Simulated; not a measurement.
**TlI: density, localisation and related maps**

```
Tl I
1.0
     0.00000    4.19589    0.00000
     0.00000    0.00000    4.19589
     4.29366    0.00000    0.00000
Tl I
1 1
Direct
  0.00000 0.00000 0.01823
  0.50000 0.50000 0.47064
```

Space group P4mm; changed on purpose from its base cell (mode 4 frozen in at -0.123 Å, normal strain along x +0.0233).

Computed with DFT PBE+D3(BJ), scalar-relativistic, plane waves, PAW.

Core electrons are frozen (PAW), and the valence fields are smoothed inside the atomic spheres.

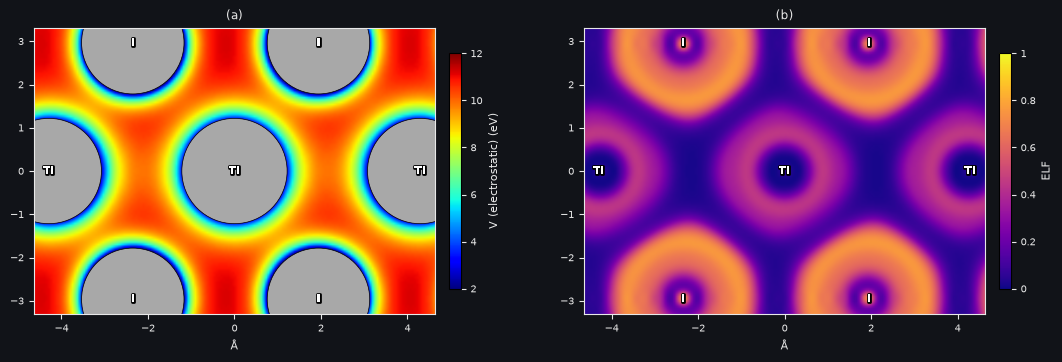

Figure 1. (a) electrostatic potential energy of an electron; (b) electron localisation function on the (11̄0) plane of the conventional cell. Grey discs cover the atomic cores in the potential map.

Describe what can be read from this map.

Answer. Atoms in the plane: Tl and I. Tl–I (3.55 Å): the ELF peaks at about 0.75 in the valence shell of I, 1.2 Å from its nucleus, and drops to about 0.10 between the two atoms. Outside the cores the potential energy rises away from the atoms and is highest about 2.1 Å from the nearest atoms; its zero is arbitrary.

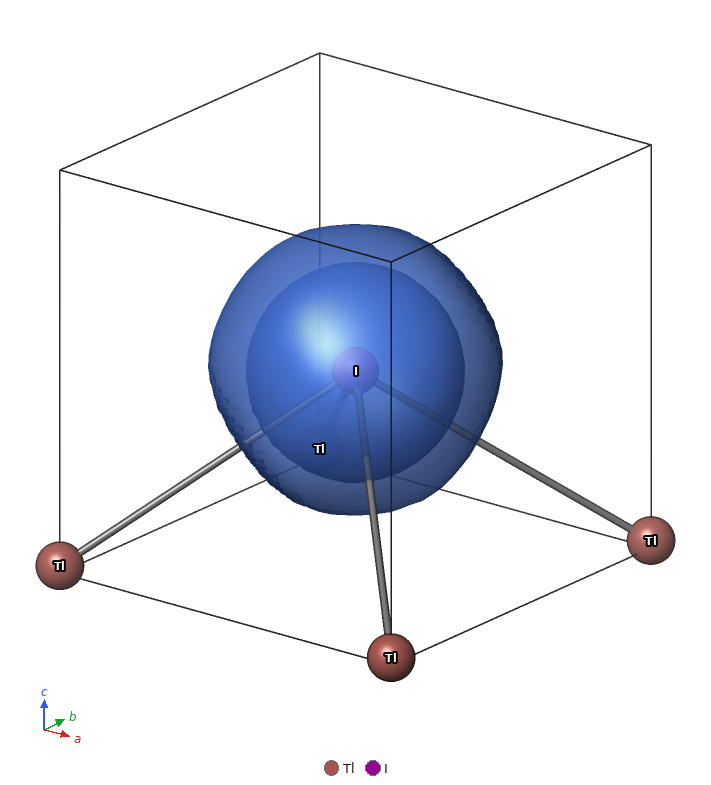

Figure 2. Isosurface of the ELF at 0.7 (blue), seen at an oblique angle. Only the valence region is drawn (cores and ρ < 0.01 e/Å³ removed). Sticks mark near contacts.

Describe the localisation domains.

Answer. The surface consists of one region wrapped around I (its valence shell), counted in one cell of 2 atoms. Any copies at cell faces, edges or corners count once.

Does the calculation make it a metal, or give it a gap?

Answer. It is gapped, with a Kohn–Sham gap of 1.7 eV on the k-point mesh, an upper bound to the gap of this method.

Run time: the PBE+D3(BJ) single point behind this (2 atoms in its input) took 8.7 s of wall time on one thread of Arm Neoverse V1, with a peak memory of 0.36 GiB. Launch command: `dft run input.yaml --threads 1 --pin off --max-ram 2048MiB --backend cpu --events-out ev --progress --plain --runs-dir out`. The host was shared, and the program was a development build.
